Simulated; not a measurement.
# MgF2 (P4_2/mnm): Hf_Mg, q = +1, part 2 of 2

One charge state (+1) of a substitutional impurity in MgF2 (P4_2/mnm), run in a cell of 72 host atoms with 1 Mg taken out and 1 Hf put in.

Plane-wave PAW DFT, PBEsol; relaxation and single points of a defect supercell at fixed charge in a uniform background.

So far: Starting point; Geometry, PBEsol.

### Step 3. Levels and charges at this geometry

Level of this step: plane-wave PAW DFT, PBEsol; single point of a charged defect supercell on the structure relaxed with PBEsol; PAW set soft_1.

The relaxed structure is kept and the sampling changed to a 2×2×2 shifted mesh. This run also reports how far each state near the gap is spread, and the spin density at the nuclei.

The sampling is now a 2×2×2 shifted mesh.

Contents of qp1_M1.point/input.yaml:

```yaml
crystal:
  checkpoint: "../qp1_M1.relax.run"
  host: checkpoint
total_charge: 1
basis:
  ecutwfc: 420
  xc_grid: 2
hamiltonian:
  xc: pbesol
  pseudopotentials: { kind: paw, paw: { folder: soft_1 }, xc_functional: pbe }
kpoints:
  mp_grid: { grid: [2, 2, 2], shift: [0.5, 0.5, 0.5] }
magnetization:
  spin_polarized: true
  initial_magnetization: 1
  spin_locking: { lock_magnetization: hard }
scf:
  occupations: { method: fermi_dirac, width: 0.01 }
  max_iter: 80
output:
  forces: true
  eigenvalues: true
  charged_corrections:
    epsilon: [2.03, 2.03, 2.06]
    static_epsilon: [5.73, 5.73, 4.84]
    defect_position: [0.5, 0.5, 0.666667]
  eigenstates: { localisation: true }
  populations: true
  efg: {}
checkpoint:
  read: "../qp1_M1.relax.run"
  write: "../qp1_M1.point.run"
  compress: false
  write_wavefunctions: false
  write_every: 100000
```

The run is started by

```bash
> dft run input.yaml --threads 4 --pin off --max-ram 15073MiB --backend cpu --events-out ev --progress --plain --runs-dir out
```

Numbers of over 12 decimals in the logs are rounded to 6 here.

What it wrote:

```text
[...]
crystal.checkpoint: the structure is that of <dir>, a `relax` run, at its step 5: its result, under pbesol at a charge of 1 e; 72 atoms read, 0 with a starting moment; crystal.structure_sha256 for this input is
Hf: output.efg is read without spin–orbit coupling, which moves field gradients at and beside such atoms by some per cent and up to a factor of two; PAW files take it under magnetization.noncollinear and magnetization.spin_orbit
[...]
Crystal: 72 atoms, lattice volume = 791.292 Å³
Basis set: ecut = 420 eV, 15483 PW (Γ), exchange–correlation on 128×128×128 points (8 copies of the dense FFT grid, shifted against one another)
Bands: 368, of which v1, the nominal top of the filled ones, is band 296 counted from 1 (295 counted from 0)
Symmetry: 1 space group operations
[...]
k-points: 4 of 8 (time reversal used)
[...]
Starting moments: Σ|m| = 1 μB on 72 of 72 sites; this step starts from the density that it was given
[...]
SCF iter   5: F=-98122.005690 eV  HF=-98122.005690 eV  |F-HF|=1.03e-8  |Δ(HF+E_count)|=   1.21e-9  Δρ=7.99e-7 (↑7.44e-7 ↓7.99e-7)  dr2=1.17e-8  dr2_m=1.12e-10  M=1.000 μB ∫|m|=1.048 μB  ethr=1.20e-11  ⟨swp⟩=4.0  Hψ=7528  notcnv=0
SCF 1 converged in 5 iterations: F = -98122.005690 eV  dr2 = 1.17e-8
[...]
SCF converged after 5 iterations
Magnetization: 1.0000 μB (296.0000 up, 295.0000 down)
Absolute magnetization: 1.0609 μB (∫|ρ↑−ρ↓|, with the PAW one-centre terms)
[...]
Per-site moments (μB) at R_I (Å): [(3.847851591070331e-5, 0.819807), (2.2548812486137704e-5, 0.812945), (0.000205626, 0.825319), [... 69 left out ...]
Free energy (F): -98122.005690 eV
[...]
Internal energy: -98122.005690 eV  (E = F + TS)
E sigma→0 (E₀):  -98122.005690 eV
Fermi energy:    9.089050 (↑ 9.089050, ↓ 6.154058) eV
[...]
--- Forces (eV/Å), atoms counted from 1 ---
  atom   1  Mg    -0.00634730    -0.00841672    -0.00009545
  atom   2  Mg    -0.00024999     0.00037850    -0.00220954
  [... 12 atoms left out ...]
  atom  15  F     -0.00715849    -0.00443302     0.00263361
  [... 12 atoms left out ...]
  atom  28  F      0.00982591    -0.00940553     0.00888374
  [... 5 atoms left out ...]
  atom  34  F      0.00957590    -0.01147760    -0.01009129
  [... 13 atoms left out ...]
  atom  48  F     -0.00728015     0.01148134     0.00889746
  [... 2 atoms left out ...]
  atom  51  F      0.00434627    -0.00136127     0.00022349
  [... 2 atoms left out ...]
  atom  54  F     -0.01169690     0.00920234    -0.01046255
  [... 1 atom left out ...]
  atom  56  Mg     0.00202255     0.00099866     0.01704595
  [... 5 atoms left out ...]
  atom  62  Mg    -0.00183374    -0.00037172    -0.01774849
  [... 5 atoms left out ...]
  atom  68  Hf     0.00014483     0.00033678     0.00063759
  [... 2 atoms left out ...]
  atom  71  F      0.00623797     0.00504272    -0.00205596
  [... 1 atom left out ...]
  max |Σ_I F_I| component: 4.03e-6 eV/Å
--- PAW observables at the nuclei: V_zz in 10²¹ V/m², potentials from the cell's mean, atoms counted from 1 ---
  [... 28 lines on atoms farther from the defect left out ...]
  atom  15  F  V_zz =    -4.535567   η = 0.4822   by run symmetry: allowed
            electrostatic potential = -734.586686 V   contact ρ = 3115.490542 e/Å³   contact ρ_s (e/Å³): all electrons +0.068007, valence +0.059168
  [... 24 lines on atoms farther from the defect left out ...]
  atom  28  F  V_zz =    -3.934166   η = 0.9784   by run symmetry: allowed
[...]
atom  34  F  V_zz =    -3.934396   η = 0.9783   by run symmetry: allowed
[...]
atom  48  F  V_zz =    -3.933493   η = 0.9777   by run symmetry: allowed
[...]
atom  51  F  V_zz =    -4.547879   η = 0.3106   by run symmetry: allowed
[...]
atom  54  F  V_zz =    -3.934121   η = 0.9773   by run symmetry: allowed
[...]
atom  56  Mg V_zz =    -0.376895   η = 0.1231   by run symmetry: allowed
[...]
atom  62  Mg V_zz =    -0.377146   η = 0.1154   by run symmetry: allowed
[...]
atom  68  Hf V_zz =   -11.844029   η = 0.5049   by run symmetry: allowed
[...]
atom  71  F  V_zz =    -4.535091   η = 0.4827   by run symmetry: allowed
[...]
F Makov-Payne    = n/a  (the rows are of the electrons' constant alone; dft place-levels tells what screens the charge)
[...]
--- Band table (eV; the first three rows and the last of 8) ---
[...]
[... further k-points left out ...]
--- Löwdin populations: 72 sites ---
  site symbol       q [e]    m [muB]
     0     Mg      8.3426     0.0002
     1     Mg      8.3415     0.0001
  [... 12 atoms left out ...]
    14      F      7.5562    -0.0051
  [... 12 atoms left out ...]
    27      F      7.5981     0.0113
  [... 5 atoms left out ...]
    33      F      7.5981     0.0113
  [... 13 atoms left out ...]
    47      F      7.5980     0.0113
  [... 2 atoms left out ...]
    50      F      7.7705     0.0033
  [... 2 atoms left out ...]
    53      F      7.5980     0.0113
  [... 1 atom left out ...]
    55     Mg      8.3473     0.0107
  [... 5 atoms left out ...]
    61     Mg      8.3473     0.0107
  [... 5 atoms left out ...]
    67     Hf     24.7089     0.8972
  [... 2 atoms left out ...]
    70      F      7.5562    -0.0051
  [... 1 atom left out ...]
  spilling = 0.004073 (of n_electrons = 591.000000)
```

Elapsed: 3.1 min, on 4 threads of Arm Neoverse V1, shared host; peak memory 5.5 GiB.

The column dr2 measures how far the density is from self-consistency, as an energy; F and HF (Harris–Foulkes) agree once it is small.

Under PBEsol at a 2×2×2 shifted mesh the largest force component on this structure is 0.02 eV/Å.

From eigenstates.tsv, first k-point; energies on the run's zero. The participation number counts the atoms that a state is spread over, of 72; bands count from 0.

| spin | band | energy (eV) | occupation | participation | largest share on | share |
| --- | --- | --- | --- | --- | --- | --- |
| down | 289 | 2.252 | 1.00 | 27.5 | F35 | 0.05 |
| down | 290 | 2.260 | 1.00 | 30.0 | F40 | 0.06 |
| down | 291 | 2.314 | 1.00 | 34.2 | F17 | 0.05 |
| down | 292 | 2.330 | 1.00 | 21.3 | F4 | 0.08 |
| down | 293 | 2.377 | 1.00 | 19.4 | F6 | 0.07 |
| down | 294 | 2.540 | 1.00 | 34.9 | F4 | 0.05 |
| down | 295 | 9.768 | 0.00 | 2.4 | Hf68 | 0.63 |
| down | 296 | 9.900 | 0.00 | 15.8 | Hf68 | 0.22 |
| down | 297 | 10.018 | 0.00 | 2.2 | Hf68 | 0.66 |
| down | 298 | 10.323 | 0.00 | 5.6 | Hf68 | 0.41 |
| down | 299 | 11.246 | 0.00 | 49.9 | Hf68 | 0.04 |
| up | 290 | 2.259 | 1.00 | 29.8 | F40 | 0.06 |
| up | 291 | 2.313 | 1.00 | 34.0 | F17 | 0.05 |
| up | 292 | 2.330 | 1.00 | 21.3 | F4 | 0.08 |
| up | 293 | 2.376 | 1.00 | 19.3 | F6 | 0.07 |
| up | 294 | 2.539 | 1.00 | 34.7 | F4 | 0.05 |
| up | 295 | 8.714 | 1.00 | 2.7 | Hf68 | 0.60 |
| up | 296 | 9.463 | 0.00 | 2.2 | Hf68 | 0.65 |
| up | 297 | 9.520 | 0.00 | 2.4 | Hf68 | 0.63 |
| up | 298 | 10.075 | 0.00 | 59.4 | Hf68 | 0.06 |
| up | 299 | 11.195 | 0.00 | 48.3 | Hf68 | 0.05 |
| up | 300 | 11.283 | 0.00 | 54.2 | F35 | 0.03 |

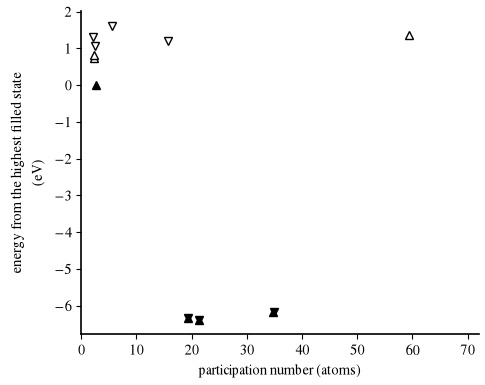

States next to the filling edge at the first k-point: energy against spread. Filled marks are occupied, open marks empty; triangles up and down are the spins.

Under PBEsol at the first k-point of a 2×2×2 shifted mesh, the highest filled state is spin up, spread over 3 of 72 atoms, and the lowest empty one, 0.75 eV above it, is spin up, spread over 2 of 72 atoms.

Valence electrons by atom (Löwdin), nearest atoms first, with the excess over far atoms of the same element, which can also hold differences between inequivalent host sites (the log counts sites from 0):

| atom | distance from the centre (Å) | electrons | excess |
| --- | --- | --- | --- |
| Hf68 | 0.01 | 24.709 | - |
| F71 | 2.02 | 7.556 | -0.219 |
| F15 | 2.03 | 7.556 | -0.218 |
| F54 | 2.10 | 7.598 | -0.177 |
| F48 | 2.11 | 7.598 | -0.177 |
| F34 | 2.11 | 7.598 | -0.177 |
| F28 | 2.11 | 7.598 | -0.177 |
| Mg56 | 3.16 | 8.347 | 0.005 |

The largest moments in the atoms' spheres: Hf68 0.29, F54 0.01, F34 0.01, F28 0.01, F48 0.01, F71 0.00 μB.

Contact couplings A = (2/3) μ0 ge μB gN μN ρs / (2S h), for each element's most abundant magnetic isotope:

| atom | isotope | distance from the centre (Å) | contact spin density (e/Å³) | A (MHz) |
| --- | --- | --- | --- | --- |
| Hf68 | 177Hf | 0.01 | 10.1 | 270.4 |
| F28 | 19F | 2.11 | 0.135 | 84.4 |
| F34 | 19F | 2.11 | 0.135 | 84.4 |
| F54 | 19F | 2.10 | 0.135 | 84.2 |
| F48 | 19F | 2.11 | 0.135 | 84.2 |
| F51 | 19F | 3.48 | 0.127 | 79.4 |
| F35 | 19F | 3.49 | 0.127 | 79.0 |
| F53 | 19F | 3.48 | 0.126 | 78.7 |
| F33 | 19F | 3.49 | 0.126 | 78.7 |
| F15 | 19F | 2.03 | 0.0680 | 42.4 |

From the caveats of place-levels on the PBEsol run of this state at a 2×2×2 shifted mesh, each cut to its opening words:

- charge +1 (1 μB): its alignment with the host at atomic sites is doubtful: the mean over the far sites moves by +0.0619 eV from their farther parts to their nearer, more than [...]
- charge +1 (1 μB): its displacements don't fall off away from the defect: farther atoms stand 0.019 Å off the host's places
- charge +1 (1 μB): flagged: stability check not made

### Step 4. Summary of results

| Property | Result |
| --- | --- |
| charge | +1 |
| total moment | 1.00 μB, locked in the input |
| energy gained in the first finished relaxation of this state as set up | 1.55 eV, from the randomly displaced start |
| largest displacement from the ideal sites | 0.14 Å |
| neighbours of Hf68 | F 2.03, F 2.03, F 2.11, F 2.11, F 2.11, F 2.11 Å |
| correction by place-levels, image charge and alignment (PBEsol) | 0.77 eV |
| move of Hf68 off its site | 0.00 Å |
| highest filled state at the first k-point | spin up, spread over 3 of 72 atoms |
| lowest empty state at the first k-point | 0.75 eV above it, spin up, spread over 2 of 72 atoms |
| largest contact hyperfine coupling | 270 MHz (177Hf, Hf68) |

**Reading.** At charge +1 the cell relaxes by 1.55 eV from its start (a figure that depends in part on that start) in its first finished relaxation; after the last one (PBEsol) atoms stand up to 0.14 Å from the ideal sites; at the first k-point the highest filled state is spread over 3 of 72 atoms and the lowest empty one lies 0.75 eV above it. place-levels (PBEsol) holds charge +1 at 1 μB, and puts (+2/+1) at 4.69 eV and (+1/0) at 6.61 eV above the valence top, with a gap of 6.89 eV. The energy fell by 1.547 eV from the randomly displaced start; against the sites as typed, F54 ends farthest off, by 0.14 Å, once the mean shift is taken out. Against a neutral run at the same places, place-levels reads the difference in charge as narrow (1.25 Å where it is widest against the cell, wide from 1.59 Å); the carrier so read can be that of either run. Limits: PBEsol makes the gap too small and tends to spread out bound carriers; spin–orbit coupling, which can matter with heavy atoms, is left out.

[Logs are printed without paths, hosts, clocks, repeated set-up lines and the standing remarks that a program may print on its own settings, such as how far it seeks lower states.]

[Hosts, paths, dates, database ids (printed as entryN), source tags and the programs' standing remarks are cut or masked in the printed files.]

[A defect's name tells the site on which it was built; relaxed atoms can leave that site.]

[For some hosts the program warned that the k-mesh of the response run may be too coarse for force constants and the static dielectric constant; such warnings are not shown here.]
